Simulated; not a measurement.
# Phonon dispersion of TaC by LDA, PBEsol and PBE

TaC, cubic, space group Fm3̄m (No. 225). Each set was computed at the lattice constants that its functional gives at zero pressure. All runs share their settings: phonons by linear response on a 4 × 4 × 4 mesh of wavevectors (a plane-wave cutoff of 420 eV and 16 × 16 × 16 k-points).

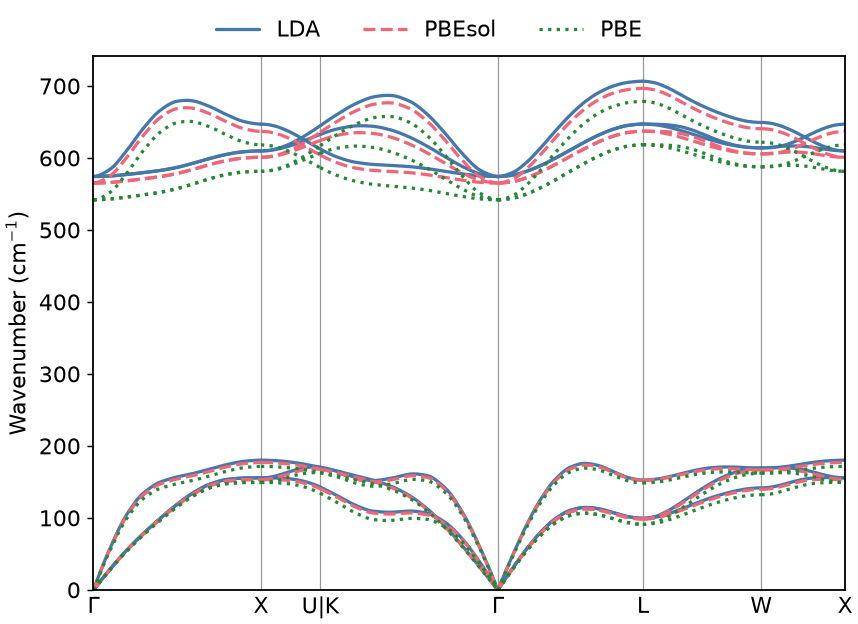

| functional | lattice constants | highest frequency on the path |
| --- | --- | --- |
| LDA | a = 4.414 Å | 707 cm⁻¹ |
| PBEsol | a = 4.440 Å | 697 cm⁻¹ |
| PBE | a = 4.475 Å | 679 cm⁻¹ |

LDA has the smallest cell and the highest top frequency, PBE the largest cell and the lowest: 4.3 % more volume goes with a top frequency 4.0 % lower. At X the lowest branch lies at 156 cm⁻¹ (LDA), 154 cm⁻¹ (PBEsol) and 150 cm⁻¹ (PBE).

What the underlying runs cost (DFPT phonons, TaC, 2 atoms, k-mesh 16×16×16, cutoff 420 eV, q-mesh 4×4×4), on shared hosts:

| level | hardware | wall time |
| --- | --- | --- |
| LDA | 4 threads of Intel Xeon Platinum 8259CL at 2.50GHz (Skylake/Cascade Lake) | 4.2 min |
| PBEsol | 4 threads of Arm Neoverse V1 | 3.9 min |
| PBE | 4 threads of Arm Neoverse V2 | 3.7 min |
